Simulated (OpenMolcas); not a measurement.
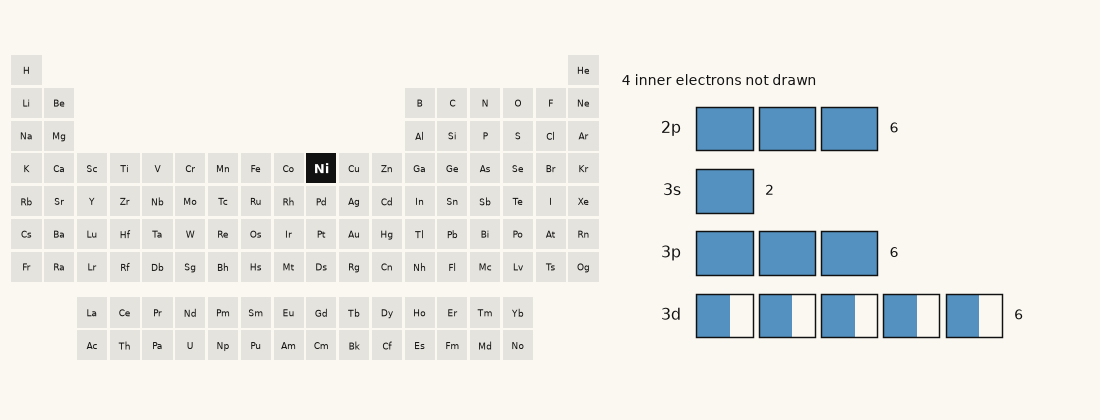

Left, the place of nickel in the periodic table; right, the outer shells of the leading configuration of the lowest level: a box for each of the 2l + 1 orbitals, shaded by the share of the shell that is filled, with the electron count at the right.

Run report: Ni⁴⁺, multiconfigurational calculation (part 1 of 2)

Ni⁴⁺, among 6 point charges of −2.2 e at 1.88 Å, octahedron (Oh), whose field is part of the energies. Computed at this level: state-averaged CASSCF, active space 6 electrons in the shell 3d, basis ANO-RCC-VDZP, DKH2 scalar Hamiltonian, spin-orbit coupling by RASSI with atomic mean-field integrals (OpenMolcas).

## Input
```
&GATEWAY
Coord
1

Ni 0.0 0.0 0.0
Basis=ANO-RCC-VDZP
Group=XYZ
NoMove
AngMom=0.0 0.0 0.0
AMFI
XField
3 Angstrom 0
1.880000 0.000000 0.000000 -2.200000
0.000000 1.880000 0.000000 -2.200000
0.000000 0.000000 1.880000 -2.200000
&SEWARD
&RASSCF
FileOrb=start.orb
Symmetry=1
Spin=5
nActEl=6 0 0
Inactive=3 6
Ras2=5 0
CIRoot=5 5 1
SDav=5
CIMx=300
Iter=120 100
PrWF=0.3
OrbListing=Nothing
MaxOrb=0
>>> COPY $Project.JobIph JOB001
&RASSCF
FileOrb=start.orb
Symmetry=1
Spin=3
nActEl=6 0 0
Inactive=3 6
Ras2=5 0
CIRoot=45 45 1
SDav=45
CIMx=300
Iter=120 100
PrWF=0.3
OrbListing=Nothing
MaxOrb=0
>>> COPY $Project.JobIph JOB002
&RASSCF
FileOrb=start.orb
Symmetry=1
Spin=1
nActEl=6 0 0
Inactive=3 6
Ras2=5 0
CIRoot=50 50 1
SDav=50
CIMx=300
Iter=120 100
PrWF=0.3
OrbListing=Nothing
MaxOrb=0
>>> COPY $Project.JobIph JOB003
&RASSI
NrOfJobIphs=3 5 45 50
1 2 3 4 5
1 2 3 4 5 6 7 8 9 10 11 12 13 14 15 16 17 18 19 20 21 22 23 24 25 26 27
28 29 30 31 32 33 34 35 36 37 38 39 40 41 42 43 44 45
1 2 3 4 5 6 7 8 9 10 11 12 13 14 15 16 17 18 19 20 21 22 23 24 25 26 27
28 29 30 31 32 33 34 35 36 37 38 39 40 41 42 43 44 45 46 47 48 49 50
IphNames
JOB001
JOB002
JOB003
EJob
SpinOrbit
DIPRint=1.0
SOCoupling=1000.0
Subsets=2
Property=9
'ANGMOM' 1 'ANGMOM' 2 'ANGMOM' 3 'MLTPL  1' 1 'MLTPL  1' 2 'MLTPL  1' 3
'AMFI' 1 'AMFI' 2 'AMFI' 3
SOProperty=3
'ANGMOM' 1 'ANGMOM' 2 'ANGMOM' 3
```

The file start.orb holds starting orbitals from an earlier step. A driver script formed the levels outside the program, from RASSI's spin-orbit matrix and the active-space energies, averaged over the components of each term or state.

Launched with:
```bash
OMP_NUM_THREADS=1 MOLCAS_MEM=1689 MOLCAS_PROJECT=a pymolcas a.inp > a.log  # once for each step of the input, in one work folder
```

## Output (extracts)
```
--- SEWARD ---
Basis set label: NI.ANO-RCC...5S4P2D1F.

      Electronic valence basis set:
      ------------------
      Associated Effective Charge  28.000000 au
      Associated Actual Charge     28.000000 au
      Nuclear Model: Point charge

      Shell  nPrim  nBasis  Cartesian Spherical Contaminant
         s      21       5        X
         p      15       4        X
         d      10       2                 X
         f       6       1                 X
                  Relativistic Douglas-Kroll-Hess integrals:
                    - DKH order of Hamiltonian: 2
                    - DKH order of Properties : 0
                  Atomic mean-field integrals
--- RASSCF ---
Wave function specifications:
      -----------------------------

      Number of closed shell electrons          18
      Number of electrons in active shells       6
      Max number of holes in RAS1 space          0
      Max nr of electrons in RAS3 space          0
      Number of inactive orbitals                9
      Number of active orbitals                  5
      Number of secondary orbitals              20
      Spin quantum number                      2.0
      State symmetry                             1
Orbital specifications:
      -----------------------

      Symmetry species                           1   2
                                                ag  au
      Frozen orbitals                            0   0
      Inactive orbitals                          3   6
      Active orbitals                            5   0
      RAS1 orbitals                              0   0
      RAS2 orbitals                              5   0
      RAS3 orbitals                              0   0
      Secondary orbitals                         7  13
      Deleted orbitals                           0   0
      Number of basis functions                 15  19
      Number of CSFs                             5
      Number of root(s) required                 5
      Iter CI   SX   CI       RASSCF       Energy    max ROT     max BLB   max BLB  Level Ln srch  Step   QN
          iter iter root      energy       change     param      element    value   shift minimum  type update
 Nr of preliminary CI iterations:   1
      Total energies have been shifted. Add                -1000.00 au
        1   1    6    0  -528.98165459    0.00E+00  -2.11E-01*   8  15 1  8.86E-01*  0.00   0.00    SX    NO
        2   1    5    0  -529.81818392   -8.37E-01*  3.86E-02    6  12 2  4.08E-01*  0.11   0.00    SX    NO
        3   1    5    0  -529.85644482   -3.83E-02* -3.08E-02    6  12 2 -8.91E-02*  0.00   0.00    SX    NO
        4   1    5    0  -529.86272815   -6.28E-03* -1.66E-02    6  12 2  6.98E-02*  0.04   0.00    SX    NO
        5   1    5    0  -529.86477565   -2.05E-03* -6.12E-03    6  12 2 -3.81E-02*  0.00   0.63    QN   YES
        6   1    4    0  -529.86582290   -1.05E-03*  1.51E-04    6  12 2 -6.34E-04*  0.00   1.02    QN   YES
        7   1    3    0  -529.86582339   -4.94E-07* -1.88E-06    6  12 2  2.63E-05   0.00   1.00    QN   YES
        8   1    2    0  -529.86582339   -3.12E-10  -2.70E-07    4  10 2  3.28E-06   0.00   1.14    QN   YES
      Convergence after  8 iterations
        9   1    2    0  -529.86582339   -4.32E-12  -2.70E-07    4   7 2  4.40E-08   0.00   1.14    QN   YES
      Natural orbitals and occupation numbers for root  1
      sym 1:   2.000000   1.000000   1.000000   1.000000   1.000000
      Natural orbitals and occupation numbers for root  2
      sym 1:   1.000000   2.000000   1.000000   1.000000   1.000000
      Natural orbitals and occupation numbers for root  3
      sym 1:   1.000000   1.000000   1.000000   2.000000   1.000000
::    RASSCF root number  1 Total energy:  -1529.87209939
::    RASSCF root number  2 Total energy:  -1529.87209939
::    RASSCF root number  3 Total energy:  -1529.87209939
::    RASSCF root number  4 Total energy:  -1529.85640938
::    RASSCF root number  5 Total energy:  -1529.85640938
--- RASSCF ---
Wave function specifications:
      -----------------------------

      Number of closed shell electrons          18
      Number of electrons in active shells       6
      Max number of holes in RAS1 space          0
      Max nr of electrons in RAS3 space          0
      Number of inactive orbitals                9
      Number of active orbitals                  5
      Number of secondary orbitals              20
      Spin quantum number                      1.0
      State symmetry                             1
Orbital specifications:
      -----------------------

      Symmetry species                           1   2
                                                ag  au
      Frozen orbitals                            0   0
      Inactive orbitals                          3   6
      Active orbitals                            5   0
      RAS1 orbitals                              0   0
      RAS2 orbitals                              5   0
      RAS3 orbitals                              0   0
      Secondary orbitals                         7  13
      Deleted orbitals                           0   0
      Number of basis functions                 15  19
      Number of CSFs                            45
      Number of root(s) required                45
      Iter CI   SX   CI       RASSCF       Energy    max ROT     max BLB   max BLB  Level Ln srch  Step   QN
          iter iter root      energy       change     param      element    value   shift minimum  type update
 Nr of preliminary CI iterations:   1
      Total energies have been shifted. Add                -1000.00 au
        1   1    3    0  -529.66247849    0.00E+00   8.67E-03    6  13 1 -2.40E-02*  0.00   0.00    SX    NO
        2   1    5    0  -529.66311407   -6.36E-04* -3.49E-03    6  12 2 -1.91E-02*  0.00   0.00    SX    NO
        3   1    4    0  -529.66323408   -1.20E-04* -2.31E-03    6  12 2  9.17E-03*  0.00   0.00    SX    NO
        4   1    4    0  -529.66327547   -4.14E-05* -1.37E-03    6  12 2 -5.82E-03*  0.00   0.00    SX    NO
        5   1    4    0  -529.66329055   -1.51E-05*  5.15E-04    6  12 2  3.47E-03*  0.00   0.62    QN   YES
        6   1    3    0  -529.66329914   -8.59E-06* -1.09E-06    6  12 2  4.71E-06   0.00   1.00    QN   YES
        7   1    2    0  -529.66329914   -3.07E-11  -2.42E-08    6  12 2 -2.23E-07   0.00   1.01    QN   YES
      Convergence after  7 iterations
        8   1    2    0  -529.66329914   -4.55E-13  -2.42E-08    6  12 2 -3.07E-08   0.00   1.01    QN   YES
      Natural orbitals and occupation numbers for root  1
      sym 1:   1.613351   1.288121   0.480972   1.715717   0.901840
      Natural orbitals and occupation numbers for root  2
      sym 1:   1.606315   1.297127   0.490730   1.714514   0.891313
      Natural orbitals and occupation numbers for root  3
      sym 1:   1.678335   1.711006   1.223252   0.391817   0.995590
::    RASSCF root number  1 Total energy:  -1529.74454868
::    RASSCF root number  2 Total energy:  -1529.74454868
::    RASSCF root number  3 Total energy:  -1529.74454868
::    RASSCF root number  4 Total energy:  -1529.73950775
::    RASSCF root number  5 Total energy:  -1529.73950775
::    RASSCF root number  6 Total energy:  -1529.73950775
::    RASSCF root number  7 Total energy:  -1529.73296617
::    RASSCF root number  8 Total energy:  -1529.73296617
::    RASSCF root number  9 Total energy:  -1529.73296617
::    RASSCF root number 10 Total energy:  -1529.72914175
::    RASSCF root number 11 Total energy:  -1529.72914175
::    RASSCF root number 12 Total energy:  -1529.72041452
::    RASSCF root number 13 Total energy:  -1529.72041452
::    RASSCF root number 14 Total energy:  -1529.72041452
::    RASSCF root number 15 Total energy:  -1529.71409856
::    RASSCF root number 16 Total energy:  -1529.71409856
::    RASSCF root number 17 Total energy:  -1529.71409856
::    RASSCF root number 18 Total energy:  -1529.70931613
::    RASSCF root number 19 Total energy:  -1529.70931613
::    RASSCF root number 20 Total energy:  -1529.70931613
::    RASSCF root number 21 Total energy:  -1529.70930653
::    RASSCF root number 22 Total energy:  -1529.70444915
::    RASSCF root number 23 Total energy:  -1529.70444915
::    RASSCF root number 24 Total energy:  -1529.70444915
::    RASSCF root number 25 Total energy:  -1529.69759437
::    RASSCF root number 26 Total energy:  -1529.69759437
::    RASSCF root number 27 Total energy:  -1529.69099340
::    RASSCF root number 28 Total energy:  -1529.69045973
::    RASSCF root number 29 Total energy:  -1529.69045973
::    RASSCF root number 30 Total energy:  -1529.69045973
--- RASSCF ---
Wave function specifications:
      -----------------------------

      Number of closed shell electrons          18
      Number of electrons in active shells       6
      Max number of holes in RAS1 space          0
      Max nr of electrons in RAS3 space          0
      Number of inactive orbitals                9
      Number of active orbitals                  5
      Number of secondary orbitals              20
      Spin quantum number                      0.0
      State symmetry                             1
Orbital specifications:
      -----------------------

      Symmetry species                           1   2
                                                ag  au
      Frozen orbitals                            0   0
      Inactive orbitals                          3   6
      Active orbitals                            5   0
      RAS1 orbitals                              0   0
      RAS2 orbitals                              5   0
      RAS3 orbitals                              0   0
      Secondary orbitals                         7  13
      Deleted orbitals                           0   0
      Number of basis functions                 15  19
      Number of CSFs                            50
      Number of root(s) required                50
      Iter CI   SX   CI       RASSCF       Energy    max ROT     max BLB   max BLB  Level Ln srch  Step   QN
          iter iter root      energy       change     param      element    value   shift minimum  type update
 Nr of preliminary CI iterations:   1
      Total energies have been shifted. Add                -1000.00 au
        1   1    3    0  -529.56244749    0.00E+00   3.65E-03    6  13 1 -9.81E-03*  0.00   0.00    SX    NO
        2   1    4    0  -529.56260635   -1.59E-04* -1.51E-03    4  12 2 -8.12E-03*  0.00   0.00    SX    NO
        3   1    4    0  -529.56263635   -3.00E-05* -1.01E-03    4  12 2  3.90E-03*  0.00   0.00    SX    NO
        4   1    4    0  -529.56264679   -1.04E-05* -5.96E-04    4  12 2 -2.48E-03*  0.00   0.00    SX    NO
        5   1    4    0  -529.56265060   -3.81E-06*  2.25E-04    4  12 2  1.49E-03*  0.00   0.62    QN   YES
        6   1    2    0  -529.56265279   -2.19E-06*  3.25E-07    7  14 1 -1.16E-06   0.00   1.00    QN   YES
        7   1    2    0  -529.56265279   -1.36E-12  -1.67E-08    4  12 2 -1.36E-07   0.00   0.63    QN   YES
      Convergence after  7 iterations
        8   1    2    0  -529.56265279   -9.09E-13  -1.67E-08    4  12 2 -1.31E-08   0.00   0.63    QN   YES
      Natural orbitals and occupation numbers for root  1
      sym 1:   1.863202   1.863202   0.205198   1.863202   0.205198
      Natural orbitals and occupation numbers for root  2
      sym 1:   1.906530   1.850395   1.054060   0.951809   0.237207
      Natural orbitals and occupation numbers for root  3
      sym 1:   1.907209   1.073736   0.255256   1.830065   0.933734
::    RASSCF root number  1 Total energy:  -1529.68927959
::    RASSCF root number  2 Total energy:  -1529.68148786
::    RASSCF root number  3 Total energy:  -1529.68148786
::    RASSCF root number  4 Total energy:  -1529.68148786
::    RASSCF root number  5 Total energy:  -1529.67391028
::    RASSCF root number  6 Total energy:  -1529.67391028
::    RASSCF root number  7 Total energy:  -1529.67391028
::    RASSCF root number  8 Total energy:  -1529.66512883
::    RASSCF root number  9 Total energy:  -1529.66512883
::    RASSCF root number 10 Total energy:  -1529.66262686
::    RASSCF root number 11 Total energy:  -1529.66144421
::    RASSCF root number 12 Total energy:  -1529.66135563
::    RASSCF root number 13 Total energy:  -1529.66135563
::    RASSCF root number 14 Total energy:  -1529.66135563
::    RASSCF root number 15 Total energy:  -1529.65766867
::    RASSCF root number 16 Total energy:  -1529.65766867
::    RASSCF root number 17 Total energy:  -1529.65766867
::    RASSCF root number 18 Total energy:  -1529.65261502
::    RASSCF root number 19 Total energy:  -1529.65261502
::    RASSCF root number 20 Total energy:  -1529.64524655
::    RASSCF root number 21 Total energy:  -1529.64524655
::    RASSCF root number 22 Total energy:  -1529.64524655
::    RASSCF root number 23 Total energy:  -1529.61906024
::    RASSCF root number 24 Total energy:  -1529.61102470
::    RASSCF root number 25 Total energy:  -1529.61102470
::    RASSCF root number 26 Total energy:  -1529.61102470
::    RASSCF root number 27 Total energy:  -1529.59677502
::    RASSCF root number 28 Total energy:  -1529.59677502
::    RASSCF root number 29 Total energy:  -1529.56679299
::    RASSCF root number 30 Total energy:  -1529.56401061
```

(Continued in part 2.) Outcome of the run: converged.

Run time: the OpenMolcas run behind this took 23 s of wall time on one thread of Arm Neoverse V1. The host was shared with other jobs, which can slow a run.
